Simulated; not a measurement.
# Single-point calculation of Au3Si

System: Au3Si (Fm-3m, 4 atoms in the cell).
Method: DFT PBE+U, scalar-relativistic, plane waves, PAW, Ueff = 0.63 eV on Au d, no spin polarisation.

The structure derives from a Materials Project entry. It belongs to a series of runs on one base structure; here: input drawn at random. Figures and captions count atoms from 1; the log counts them from 0 in places.

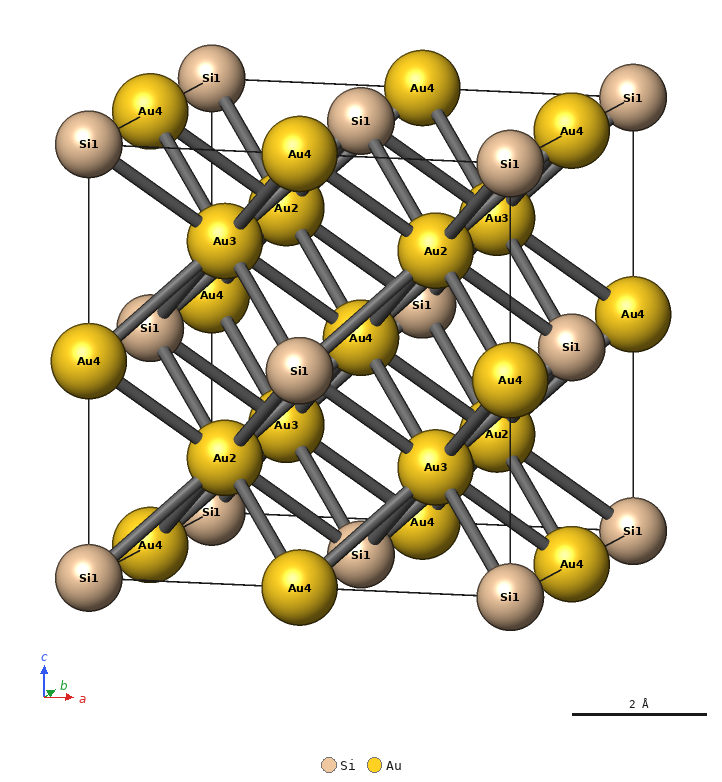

**Figure 1.** The input geometry (ball-and-stick view of the cell 4 times as large as that of the calculation, set on its symmetry axes, seen slightly off an axis; atoms are numbered from 1 in the order of the input).

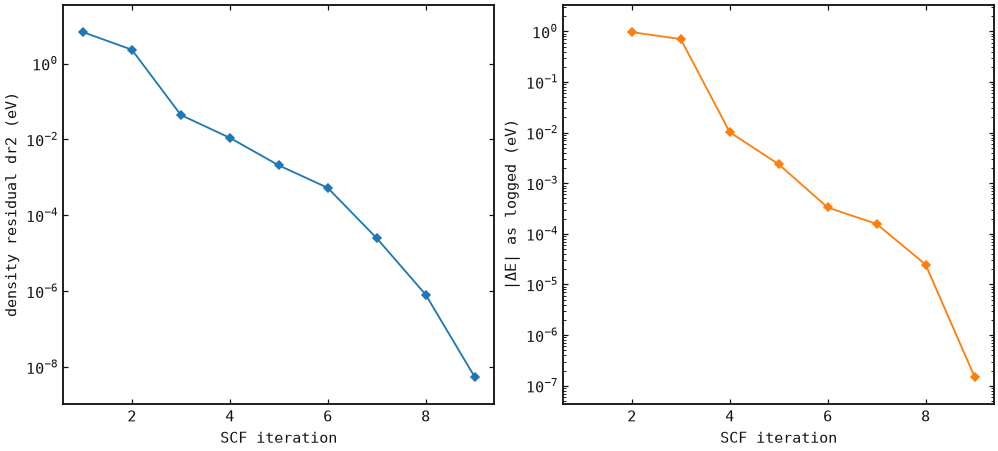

**Figure 2.** Convergence of the self-consistent field: density residual dr2 and size of the energy change against the SCF iteration. The residual falls at every step.

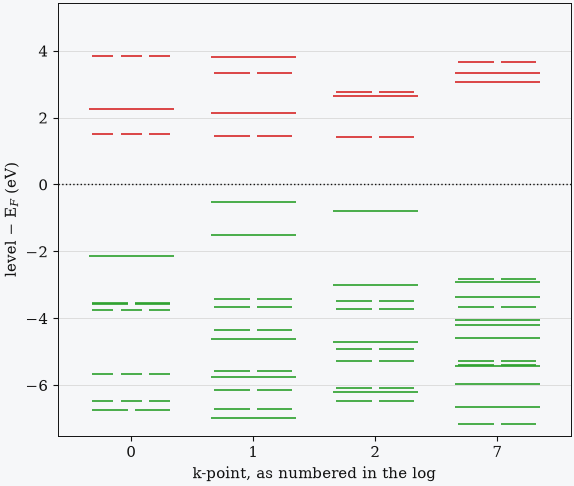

**Figure 3.** Kohn–Sham levels near the Fermi level (dotted) at the few k-points that the log prints; levels within 0.02 eV of each other stand side by side. The system is metallic on the full mesh.

The input and output of the run follow.

**The input**
```yaml
crystal:
  lattice:
    - [0.0, 3.285734, 3.285734]
    - [3.285734, 0.0, 3.285734]
    - [3.285734, 3.285734, 0.0]
  atoms:
    - { symbol: Si, position: [0.0, 0.0, 0.0] }
    - { symbol: Au, position: [0.25, 0.25, 0.25] }
    - { symbol: Au, position: [0.75, 0.75, 0.75] }
    - { symbol: Au, position: [0.5, 0.5, 0.5] }
basis:
  ecutwfc: 420
kpoints:
  mp_grid: { grid: [4, 4, 4] }
hamiltonian:
  xc: pbe
  hubbard:
    sites: [{ species: Au, l: d, u_eff: 0.63 }]
    projectors: ortho-atomic
scf:
  occupations: { method: fermi_dirac, width: "100 K" }
output:
  forces: true
  stress: true
  eigenvalues: true
```

Launched with:
```bash
dft run input.yaml --threads 1 --pin off --max-ram 1331MiB --backend cpu --events-out ev --progress --plain --runs-dir out
```

**Output**
```
Engine: dft, x86_64-unknown-linux-gnu
Pseudopotentials: kind: paw
Pseudopotential: Si, paw, valence charge 4, recommended cutoff 420 eV (normal), Si.paw
Pseudopotential: Au, paw, valence charge 19, recommended cutoff 420 eV (normal), Au.paw
Functional definition: PBE
  parameter kappa = 0.804
  parameter beta = 0.06672455060314922
  exchange = pbe_x(kappa = kappa, mu = beta*pi^2/3)
  correlation = pbe_c(beta = beta)
Crystal: 4 atoms, lattice volume = 70.946 Å³
Basis set: ecut = 420 eV, 1411 PW (Γ), exchange–correlation on 64×64×64 points (8 copies of the dense FFT grid, shifted against one another)
Bands: 37, of which v1, the nominal top of the filled ones, is band 31 counted from 1 (30 counted from 0)
Symmetry: 48 space group operations
Space group: Fm-3m (ITA 225), of the structure as read, at distance tolerance 4.1e-5 Å
k-points: 8 of 64
Non-local potential: Si, projectors of the file, l = 0: 2, l = 1: 2, l = 2: 2
Non-local potential: Au, projectors of the file, l = 0: 3, l = 1: 2, l = 2: 2, l = 3: 1
PAW form: soft (Blöchl's): semilocal exchange-correlation on the pseudo side does not see the compensation charge
PAW one-centre angular grid: Si, 110 points (default); XC on 64 Gauss nodes
PAW one-centre angular grid: Au, 590 points (default); XC on 64 Gauss nodes
Initial density: superposition of atomic densities (chi_scale 0.1, normalization cell, long waves kept (reshape's long-wave potential 0.00 eV rms))
Initial wavefunctions: pseudopotential atomic-orbital guess
Functional: x = pbe(κ = 0.804, μ = 0.2195149727645171), c = pbe(β = 0.06672455060314922)
SCF iter   1: F=—  HF=-40084.337000 eV  |F-HF|=—  |Δ(HF+E_count)|=         —  Δρ=7.97e-2  dr2=6.73e0  ethr=3.10e-3  ⟨swp⟩=5.5  Hψ=1066  notcnv=0
preconditioner: auto → none  [insulator: Δε(μ)=0.410 eV  Ē_g=8.243 eV  σ=0.009 eV  W_gap=0.50  n_scr=14 (ndim 8)  ℏωp=26.8 eV  f_vac=0.000  D(μ)=10.88/eV (n_scr^D=168)  ε∞_Penn≈11.6]
SCF iter   2: F=—  HF=-40083.369829 eV  |F-HF|=—  |Δ(HF+E_count)|=   9.67e-1  Δρ=4.90e-2  dr2=2.31e0  ethr=3.10e-3  ⟨swp⟩=3.1  Hψ=665  notcnv=0  defer=10
SCF iter   3: F=—  HF=-40082.666667 eV  |F-HF|=—  |Δ(HF+E_count)|=   7.03e-1  Δρ=1.09e-2  dr2=4.40e-2  ethr=3.10e-3  ⟨swp⟩=2.8  Hψ=529  notcnv=0  defer=12
SCF iter   4: F=—  HF=-40082.656443 eV  |F-HF|=—  |Δ(HF+E_count)|=   1.02e-2  Δρ=3.06e-3  dr2=1.10e-2  ethr=7.21e-5  ⟨swp⟩=3.0  Hψ=645  notcnv=0  defer=12
SCF iter   5: F=—  HF=-40082.654074 eV  |F-HF|=—  |Δ(HF+E_count)|=   2.37e-3  Δρ=1.31e-3  dr2=2.07e-3  ethr=1.81e-5  ⟨swp⟩=2.0  Hψ=417  notcnv=0  defer=12
SCF iter   6: F=—  HF=-40082.653742 eV  |F-HF|=—  |Δ(HF+E_count)|=   3.32e-4  Δρ=6.05e-4  dr2=5.28e-4  ethr=3.39e-6  ⟨swp⟩=2.6  Hψ=483  notcnv=0  defer=12
SCF iter   7: F=—  HF=-40082.653585 eV  |F-HF|=—  |Δ(HF+E_count)|=   1.57e-4  Δρ=1.64e-4  dr2=2.49e-5  ethr=8.66e-7  ⟨swp⟩=2.1  Hψ=399  notcnv=0  defer=12
SCF iter   8: F=—  HF=-40082.653610 eV  |F-HF|=—  |Δ(HF+E_count)|=   2.47e-5  Δρ=2.97e-5  dr2=8.11e-7  ethr=4.09e-8  ⟨swp⟩=2.0  Hψ=407  notcnv=0  defer=12
SCF iter   9: F=-40082.653609 eV  HF=-40082.653609 eV  |F-HF|=4.53e-9  |Δ(HF+E_count)|=   1.50e-7  Δρ=2.54e-6  dr2=5.51e-9  ethr=1.64e-10  ⟨swp⟩=10.1  Hψ=1341  notcnv=0
SCF 1 converged in 9 iterations: F = -40082.653609 eV  dr2 = 5.51e-9
  greatest PAW one-centre occupation: 1.000 electrons in one spin orbital (limit 2), on the Au atom at site 2 (counted from 0), in its partial waves of l = 0
SCF converged after 9 iterations
Free energy (F): -40082.653609 eV
Harris-Foulkes:  -40082.653609 eV  (|F-HF|=4.53e-9)
Internal energy: -40082.651370 eV  (E = F + TS)
E sigma→0 (E₀):  -40082.652490 eV
Entropy (-TS):   -0.002240 eV (-0.560 meV/atom)
Fermi energy:    17.227102 eV
--- Per-component energies (eV) ---
  E_band       = -800.704265
  E_kinetic    = 1850.757988
  E_local      = -6489.043880  (includes V_loc(G=0)·N_el)
  E_nonlocal   = 246.993169
  E_hartree    = 2778.132657
  E_xc         = -738.178002
  E_vxc        = -871.011551  (∫ρ·V_xc dr)
  E_hubbard    = 0.278026  (on-site DFT+U / exact-exchange correction)
  E_vhub       = -8.604825  (the Hubbard potential's part of the band-sum identity)
  E_paw        = -29631.715548  (= ΣΔE_a)
  E_vpaw       = -1086.057988  (= ΣTr[D̂ρ^β])
  E_aug_tail   = 0.004273  (compensation charges beyond the density's cutoff)
  E_ewald      = -8099.880054
  E_smearing   = -0.002240  (= −TS)
  E_closure    = -0.000000  (closes the sum)
  Σ components = -40082.653609   (vs F -40082.653609, Δ=0.00e0)
--- Forces (eV/Å), atoms counted from 1 ---
  atom   1  Si    -0.00000000     0.00000000     0.00000000
  atom   2  Au     0.00000000     0.00000000     0.00000000
  atom   3  Au    -0.00000000     0.00000000     0.00000000
  atom   4  Au     0.00000000    -0.00000000    -0.00000000
  max |Σ_I F_I| component: 6.94e-18 eV/Å
--- Stress (GPa, compression-positive) ---
       -1.376550       0.000000       0.000000
        0.000000      -1.376550       0.000000
       -0.000000       0.000000      -1.376550
  P = ⅓ Tr σ = -1.3765 GPa (-13.765 kbar)
--- Band table (eV; the first three rows and the last of 8) ---
  k-point 0: bands = ["-88.7574", "-88.7558", "-88.5067", "-40.2115", "-40.2115", "-40.2115", "-40.2036", "-40.2036", "-40.2036", "-39.9606", "-39.9606", "-39.9606", "6.0982", "10.4821", "10.4821", "10.7568", "10.7568", "10.7568", "11.5738", "11.5738", "11.5738", "13.4673", "13.4673", "13.4673", "13.6394", "13.6394", "13.6772", "13.6772", "15.0863", "18.7487", "18.7487", "18.7487", "19.4828", "21.0730", "21.0730", "21.0730", "23.3793"]
  k-point 1: bands = ["-88.7571", "-88.7562", "-88.5069", "-40.2163", "-40.2142", "-40.2142", "-40.2024", "-40.2024", "-40.1961", "-39.9629", "-39.9589", "-39.9589", "6.7757", "10.2405", "10.5252", "10.5252", "11.0766", "11.0766", "11.4700", "11.6437", "11.6437", "12.6096", "12.8712", "12.8712", "13.5583", "13.5583", "13.8167", "13.8167", "15.7175", "16.7171", "18.6711", "18.6711", "19.3693", "20.5736", "20.5736", "21.0243", "24.0316"]
  k-point 2: bands = ["-88.7568", "-88.7565", "-88.5071", "-40.2165", "-40.2165", "-40.2092", "-40.2018", "-40.2018", "-40.2014", "-39.9645", "-39.9572", "-39.9572", "7.9626", "9.3822", "10.7539", "10.7539", "11.0233", "11.1492", "11.1492", "11.9443", "11.9443", "12.3036", "12.3036", "12.5153", "13.4966", "13.4966", "13.7514", "13.7514", "14.2201", "16.4432", "18.6480", "18.6480", "19.8691", "19.9953", "19.9953", "23.2043", "25.1957"]
  k-point 7: bands = ["-88.7568", "-88.7568", "-88.5073", "-40.2321", "-40.2137", "-40.2115", "-40.2115", "-40.1893", "-40.1890", "-39.9623", "-39.9623", "-39.9538", "8.1810", "10.0707", "10.0707", "10.5591", "11.2580", "11.7962", "11.8361", "11.8361", "11.9428", "11.9428", "12.6239", "13.0105", "13.1753", "13.5639", "13.5639", "13.8568", "14.3181", "14.4026", "14.4026", "20.3046", "20.5489", "20.8763", "20.8763", "25.0600", "25.0600"]
Occupation matrices written to [file]
```

**Results in brief**

- outcome: converged
- space group (tolerance 0.01 Å): Fm-3m (225)
- electrons treated: 61
- free energy: −40082.6536 eV
- Fermi energy: 17.227 eV
- gap on the k-point mesh: none (metallic)
- pressure: −1.38 GPa
- largest force (length of the vector): under 0.001 eV/Å
- hardware: 1 thread of an x86-64 CPU, shared host
- wall time: 4.3 s
- peak memory: 0.33 GiB

**Remarks**

The electronic state found may not be the lowest one. Spin–orbit coupling is left out, which matters for Au.
